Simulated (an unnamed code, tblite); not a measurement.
# The cluster Ag₂I+: spin states and exact exchange

Aim: set other spin states of the cluster Ag₂I+ against its singlet, on many levels of theory.

Program: unnamed code, Gaussian basis. Level of theory: as each input shows. These are calculated values, not measurements.

The runs, in order: triplet, relaxed (GFN1-xTB, GFN2-xTB, PBE0-D4/def2-TZVP, PBE-D4/def2-TZVP, r2SCAN-D4/def2-TZVP, r2SCANh-D4/def2-TZVP, PBE-QIDH/def2-TZVP, B2PLYP/def2-TZVP, r2SCAN0-D4/def2-TZVP, B97M-V/def2-TZVP, MP2/def2-TZVP, RPA/def2-TZVP); quintet, relaxed (GFN1-xTB, GFN2-xTB, PBE0-D4/def2-TZVP, PBE-D4/def2-TZVP, r2SCAN-D4/def2-TZVP, r2SCANh-D4/def2-TZVP, PBE-QIDH/def2-TZVP, B2PLYP/def2-TZVP, r2SCAN0-D4/def2-TZVP, B97M-V/def2-TZVP, MP2/def2-TZVP, RPA/def2-TZVP); broken-symmetry singlet, at the geometry of the singlet (PBE0-D4/def2-TZVP, PBE-D4/def2-TZVP, r2SCAN-D4/def2-TZVP); the singlet's energies come from earlier runs.

4 further runs of the same task are left out: 4 set aside as unsound or not needed.

## Step 1: The structure

The geometry is that of the singlet, from an earlier relaxation (PBE-D4/def2-TZVP). At that level it is the lowest of the isomers that a small search found.

3 atoms, charge 1, spin multiplicity 1.

Atoms are counted from 1 here; the program's logs count them from 0.

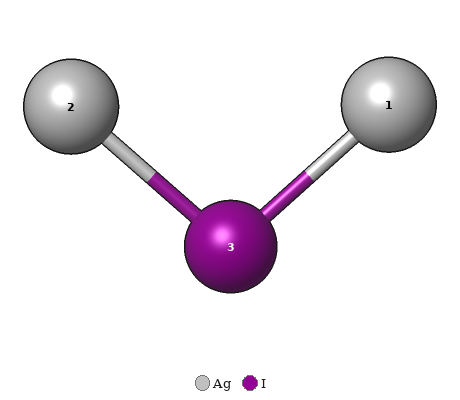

The geometry (silver light grey, iodine purple); atoms are numbered from 1 in the order of the file.

Ag, I take a core potential in the def2 sets. No spin-orbit coupling is included. The ion is computed in the gas phase, without counter-ions or solvent.

## Step 2: Relaxing the triplet

The input, in.yaml:

```yaml
crystal:
  periodic: [false, false, false]
  atoms:
    - {symbol: Ag, position_ang: [0.458658, -1.084895, 1.683510]}
    - {symbol: Ag, position_ang: [0.677130, 0.830557, -1.753066]}
    - {symbol: I, position_ang: [-1.135788, 0.254338, 0.069556]}
basis:
  gaussian: {orbitals: def2-TZVP}
total_charge: 1
magnetization: {spin_polarized: true, initial_magnetization: 2}
hamiltonian: {xc: pbe, dispersion: d4}
scf: {lower_state_search: "off"}
output: {orbitals: {seedname: orbitals}}
relax: {f_tol: 0.02, max_steps: 100}
```

On the command line:

```
$ dft run in.yaml --threads 4 --pin off --events-out ev --progress --plain --max-ram 3916MiB
```

Output, cut to the lines that bear on the results:

```text
Functional definition: PBE
  name "PBE"
  cite "Perdew, Burke & Ernzerhof, Phys. Rev. Lett. 77, 3865 (1996) doi:10.1103/PhysRevLett.77.3865"
  parent pbe
[...]
1073 factors; their error is unknown
[...]
mean field -16093.28538712 eV, -591.4173295561 hartree, gradient 2.7e-6 eV, S^2 2.002209; 0 other end points of the search recorded, 0 dependent functions left out
[...]
reference -16093.28544118 eV, -591.4173315429 hartree; 32, 30 occupied and 98, 100 virtual orbitals, 1073 factors
relax step   1: F+E_penalty+E_count = -16093.40604706 eV  Δ(F+E_penalty+E_count) = +0.000e0 eV  max|allowed force component| = 7.217e-1 eV/Å  Δτ_max = 0.0000 Å  (23 SCF iters, accepted)
[...]
relax step  11: F+E_penalty+E_count = -16093.72587711 eV  Δ(F+E_penalty+E_count) = -2.362e-4 eV  max|allowed force component| = 1.943e-3 eV/Å  Δτ_max = 0.0372 Å  (21 SCF iters, accepted)
Total energy: -16093.72594072 eV, -591.4335196023 hartree
Atom 0 at    -0.152726    -1.343383     2.409984 Å, force     0.000017     0.001103    -0.001930 eV/Å
Atom 1 at     0.153696     1.343166    -2.410043 Å, force    -0.000230    -0.001055     0.001943 eV/Å
Atom 2 at    -0.000970     0.000217     0.000059 Å, force     0.000213    -0.000048    -0.000013 eV/Å
Dipole moment:     0.000318    -0.000071    -0.000019 e Å
Checks for a lower state left out: stability, starts, cluster_reference, orbital_swaps, neighbouring_geometries, increment
```

It took 27 s on 4 threads of Arm Neoverse N1, shared host.

The steps of the relaxation:

| step | energy from step 1 (eV) | largest force component (eV/Å) |
| --- | --- | --- |
| 1 | 0.0000 | 0.7217 |
| 2 | -0.0612 | 0.2056 |
| 3 | -0.0713 | 0.0434 |
| 4 | -0.0965 | 0.2575 |
| 5 | -0.1534 | 0.3154 |
| 6 | -0.2164 | 0.2634 |
| 7 | -0.2691 | 0.1520 |
| 8 | -0.3013 | 0.0844 |
| 9 | -0.3171 | 0.0289 |
| 10 | -0.3196 | 0.0081 |
| 11 | -0.3198 | 0.0019 |

The force was under the threshold of 0.02 eV/Å already at step 10, but the program went on to step 11.

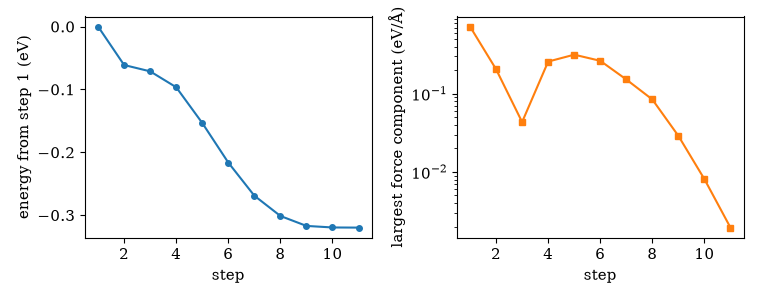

Energy and force, step by step.

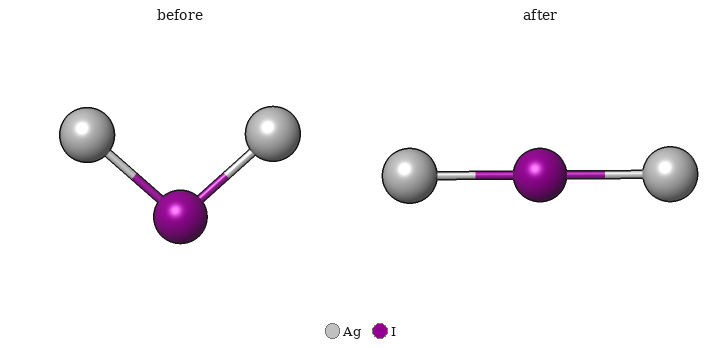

Before and after, at one scale.

Close pairs (by a distance rule), those that changed most:

| bond | before (Å) | after (Å) | change (Å) |
| --- | --- | --- | --- |
| Ag1–I3 | 2.635 | 2.763 | +0.129 |
| Ag2–I3 | 2.635 | 2.763 | +0.129 |

## Step 3: Triplet, first pass, PBE0-D4/def2-SVP

start.molden holds the orbitals of an earlier run on this state, given as this run's starting guess.

The input, in.yaml:

```yaml
crystal:
  periodic: [false, false, false]
  atoms:
    - {symbol: Ag, position_ang: [-0.152726, -1.343383, 2.409984]}
    - {symbol: Ag, position_ang: [0.153696, 1.343166, -2.410043]}
    - {symbol: I, position_ang: [-0.000970, 0.000217, 0.000059]}
basis:
  gaussian: {orbitals: def2-SVP, initial_orbitals: start.molden}
total_charge: 1
magnetization: {spin_polarized: true, initial_magnetization: 2}
hamiltonian: {xc: pbe0, dispersion: d4}
output: {orbitals: {seedname: orbitals}}
```

Launched as before.

Output, cut to the lines that bear on the results:

```text
Functional definition: PBE0
  name "PBE0"
  cite "Adamo & Barone, J. Chem. Phys. 110, 6158 (1999) doi:10.1063/1.478522"
  cite "Perdew, Burke & Ernzerhof, Phys. Rev. Lett. 77, 3865 (1996) doi:10.1103/PhysRevLett.77.3865"
  parent pbe
[...]
990 factors; integrals over basis functions are off by at most 3.3e-4 eV
[...]
mean field -16090.87220409 eV, -591.3286467153 hartree, gradient 5.0e-6 eV, S^2 2.004666; 3 other end points of the search recorded, 0 dependent functions left out
reference -16090.87225236 eV, -591.3286484893 hartree; 32, 30 occupied and 56, 58 virtual orbitals, 990 factors
Total energy: -16090.95803826 eV, -591.3318010628 hartree
```

It took 21 s on 4 threads of Arm Neoverse N1, shared host.

From the report: HOMO -9.23 eV, LUMO -10.88 eV (over both spins; with the spin held, an empty level of the minority spin lies below the top filled one); ⟨S²⟩ 2.005 (pure: 2.00).

## Step 4: Triplet, GFN1-xTB

Tight binding, by tblite at 300 K electronic temperature and without a spin-polarisation term:

```python
tblite.interface.Calculator('GFN1-xTB', numbers, positions, charge=1, uhf=2).singlepoint()
```

Energy -302.1920 eV.

## Step 5: Triplet, GFN2-xTB

Tight binding, by tblite at 300 K electronic temperature and without a spin-polarisation term:

```python
tblite.interface.Calculator('GFN2-xTB', numbers, positions, charge=1, uhf=2).singlepoint()
```

Energy -302.4125 eV.

## Step 6: Triplet, PBE0-D4/def2-TZVP

in.yaml: that of step 3 with these lines changed.

```diff
@@ -7,3 +7,3 @@
 basis:
-  gaussian: {orbitals: def2-SVP, initial_orbitals: start.molden}
+  gaussian: {orbitals: def2-TZVP, initial_orbitals: start.molden}
 total_charge: 1
@@ -11,2 +11,3 @@
 hamiltonian: {xc: pbe0, dispersion: d4}
+scf: {omitted_lower_state_checks: [starts]}
 output: {orbitals: {seedname: orbitals}}
```

The command is unchanged.

Output, cut to the lines that bear on the results:

```text
Functional definition: PBE0
  name "PBE0"
  cite "Adamo & Barone, J. Chem. Phys. 110, 6158 (1999) doi:10.1063/1.478522"
  cite "Perdew, Burke & Ernzerhof, Phys. Rev. Lett. 77, 3865 (1996) doi:10.1103/PhysRevLett.77.3865"
  parent pbe
[...]
1260 factors; integrals over basis functions are off by at most 2.6e-4 eV
[...]
mean field -16093.14523089 eV, -591.4121789096 hartree, gradient 2.2e-6 eV, S^2 2.006042; 0 other end points of the search recorded, 0 dependent functions left out
reference -16093.14527855 eV, -591.4121806609 hartree; 32, 30 occupied and 98, 100 virtual orbitals, 1260 factors
Total energy: -16093.23106444 eV, -591.4153332344 hartree
Checks for a lower state left out: starts
```

It took 26 s on 4 threads of Arm Neoverse N1, shared host.

HOMO -9.23 eV, LUMO -10.74 eV (over both spins; with the spin held, an empty level of the minority spin lies below the top filled one); ⟨S²⟩ 2.006 (pure: 2.00).

## Step 7: Triplet, PBE-D4/def2-TZVP

in.yaml: that of step 6 with these lines changed.

```diff
@@ -10,3 +10,3 @@
 magnetization: {spin_polarized: true, initial_magnetization: 2}
-hamiltonian: {xc: pbe0, dispersion: d4}
+hamiltonian: {xc: pbe, dispersion: d4}
 scf: {omitted_lower_state_checks: [starts]}
```

The command is unchanged.

Output, cut to the lines that bear on the results:

```text
Functional definition: PBE
  name "PBE"
  cite "Perdew, Burke & Ernzerhof, Phys. Rev. Lett. 77, 3865 (1996) doi:10.1103/PhysRevLett.77.3865"
  parent pbe
[...]
1073 factors; their error is unknown
[...]
mean field -16093.62635020 eV, -591.4298597182 hartree, gradient 6.4e-6 eV, S^2 2.002166; 0 other end points of the search recorded, 0 dependent functions left out
reference -16093.62641381 eV, -591.4298620557 hartree; 32, 30 occupied and 98, 100 virtual orbitals, 1073 factors
Total energy: -16093.72594072 eV, -591.4335196023 hartree
Checks for a lower state left out: starts
```

Wall time 14 s (4 threads of Arm Neoverse N1, shared host).

Report: HOMO -9.18 eV, LUMO -11.57 eV (over both spins; with the spin held, an empty level of the minority spin lies below the top filled one); ⟨S²⟩ 2.002 (pure: 2.00).

## Step 8: Triplet, r2SCAN-D4/def2-TZVP

in.yaml: that of step 7 with these lines changed.

```diff
@@ -10,3 +10,3 @@
 magnetization: {spin_polarized: true, initial_magnetization: 2}
-hamiltonian: {xc: pbe, dispersion: d4}
+hamiltonian: {xc: r2scan, dispersion: d4}
 scf: {omitted_lower_state_checks: [starts]}
```

The command is unchanged.

Output, cut to the lines that bear on the results:

```text
Functional definition: r2SCAN
  name "r2SCAN"
  cite "Furness, Kaplan, Ning, Perdew & Sun, J. Phys. Chem. Lett. 11, 8208 (2020) doi:10.1021/acs.jpclett.0c02405"
  cite "Furness, Kaplan, Ning, Perdew & Sun, J. Phys. Chem. Lett. 11, 9248 (2020) doi:10.1021/acs.jpclett.0c03077"
  parent r2scan
[...]
1073 factors; their error is unknown
[...]
mean field -16098.90562394 eV, -591.6238694496 hartree, gradient 4.5e-6 eV, S^2 2.006079; 1 other end points of the search recorded, 0 dependent functions left out
reference -16098.90565178 eV, -591.6238704726 hartree; 32, 30 occupied and 98, 100 virtual orbitals, 1073 factors
Total energy: -16098.92499545 eV, -591.6245813397 hartree
Checks for a lower state left out: starts
```

Wall time 81 s (4 threads of Arm Neoverse N1, shared host).

Report: HOMO -9.08 eV, LUMO -11.41 eV (over both spins; with the spin held, an empty level of the minority spin lies below the top filled one); ⟨S²⟩ 2.006 (pure: 2.00).

## Step 9: Triplet, r2SCANh-D4/def2-TZVP

in.yaml: that of step 8 with these lines changed.

```diff
@@ -10,3 +10,3 @@
 magnetization: {spin_polarized: true, initial_magnetization: 2}
-hamiltonian: {xc: r2scan, dispersion: d4}
+hamiltonian: {xc: {name: r2SCANh}, dispersion: d4}
 scf: {omitted_lower_state_checks: [starts]}
```

Same command.

Output, cut to the lines that bear on the results:

```text
Functional definition: r2SCANh
  name "r2SCANh"
  cite "Bursch, Neugebauer, Ehlert & Grimme, J. Chem. Phys. 156, 134105 (2022) doi:10.1063/5.0086040"
  cite "Furness, Kaplan, Ning, Perdew & Sun, J. Phys. Chem. Lett. 11, 8208 (2020) doi:10.1021/acs.jpclett.0c02405"
  cite "Furness, Kaplan, Ning, Perdew & Sun, J. Phys. Chem. Lett. 11, 9248 (2020) doi:10.1021/acs.jpclett.0c03077"
  parent r2scan
[...]
1073 factors; their error is unknown
[...]
mean field -16097.69999710 eV, -591.5795634804 hartree, gradient 4.8e-6 eV, S^2 2.007570; 0 other end points of the search recorded, 0 dependent functions left out
reference -16097.70002298 eV, -591.5795644314 hartree; 32, 30 occupied and 98, 100 virtual orbitals, 1073 factors
Total energy: -16097.72271563 eV, -591.5803983710 hartree
Checks for a lower state left out: starts
```

Run time: 29 s. Hardware: 4 threads of Arm Neoverse N1, shared host; peak memory 0.59 GiB.

From the report: HOMO -9.12 eV, LUMO -11.10 eV (over both spins; with the spin held, an empty level of the minority spin lies below the top filled one); ⟨S²⟩ 2.008 (pure: 2.00).

## Step 10: Triplet, PBE-QIDH/def2-TZVP

in.yaml: that of step 9 with these lines changed.

```diff
@@ -10,4 +10,3 @@
 magnetization: {spin_polarized: true, initial_magnetization: 2}
-hamiltonian: {xc: {name: r2SCANh}, dispersion: d4}
+hamiltonian: {xc: {name: PBE-QIDH}}
 scf: {omitted_lower_state_checks: [starts]}
-output: {orbitals: {seedname: orbitals}}
```

Launched as before.

Output, cut to the lines that bear on the results:

```text
Functional definition: PBE-QIDH
  name "PBE-QIDH"
  cite "Brémond, Sancho-García, Pérez-Jiménez & Adamo, J. Chem. Phys. 141, 031101 (2014) doi:10.1063/1.4890314"
  cite "Perdew, Burke & Ernzerhof, Phys. Rev. Lett. 77, 3865 (1996) doi:10.1103/PhysRevLett.77.3865"
[...]
1260 factors; integrals over basis functions are off by at most 2.6e-4 eV
[...]
mean field -16067.99260288 eV, -590.4878368795 hartree, gradient 2.1e-6 eV, S^2 2.015781; 0 other end points of the search recorded, 0 dependent functions left out
4 core orbitals not correlated: weight in the atoms' cores, before any rotation towards them, 1.000 or more for the frozen orbitals, at most 0.000 for the correlated occupied ones
reference -16067.99262099 eV, -590.4878375448 hartree; 28, 26 occupied and 98, 100 virtual orbitals, 1260 factors
second order -41.66345227 eV of doubles, -0.00000000 eV of singles
Total energy: -16081.88043841 eV, -590.9982054216 hartree
Checks for a lower state left out: starts
```

Wall time 19 s (4 threads of Arm Neoverse N1, shared host).

From the report: ⟨S²⟩ 2.016 (pure: 2.00).

## Step 11: Triplet, B2PLYP/def2-TZVP

in.yaml: that of step 10 with these lines changed.

```diff
@@ -10,3 +10,3 @@
 magnetization: {spin_polarized: true, initial_magnetization: 2}
-hamiltonian: {xc: {name: PBE-QIDH}}
+hamiltonian: {xc: {name: B2PLYP}}
 scf: {omitted_lower_state_checks: [starts]}
```

Launched as before.

Output, cut to the lines that bear on the results:

```text
Functional definition: B2PLYP
  name "B2PLYP"
  cite "Grimme, J. Chem. Phys. 124, 034108 (2006) doi:10.1063/1.2148954"
  cite "Becke, Phys. Rev. A 38, 3098 (1988) doi:10.1103/PhysRevA.38.3098"
  cite "Lee, Yang & Parr, Phys. Rev. B 37, 785 (1988) doi:10.1103/PhysRevB.37.785"
[...]
1260 factors; integrals over basis functions are off by at most 2.6e-4 eV
[...]
mean field -16068.61992373 eV, -590.5108904953 hartree, gradient 3.5e-6 eV, S^2 2.010466; 0 other end points of the search recorded, 0 dependent functions left out
4 core orbitals not correlated: weight in the atoms' cores, before any rotation towards them, 1.000 or more for the frozen orbitals, at most 0.000 for the correlated occupied ones
reference -16068.62007730 eV, -590.5108961390 hartree; 28, 26 occupied and 98, 100 virtual orbitals, 1260 factors
second order -44.06884084 eV of doubles, -0.00000000 eV of singles
Total energy: -16080.51866433 eV, -590.9481611472 hartree
Checks for a lower state left out: starts
```

It took 19 s on 4 threads of Arm Neoverse N1, shared host.

⟨S²⟩ 2.010 (pure: 2.00).

[end of part 1 of 3]
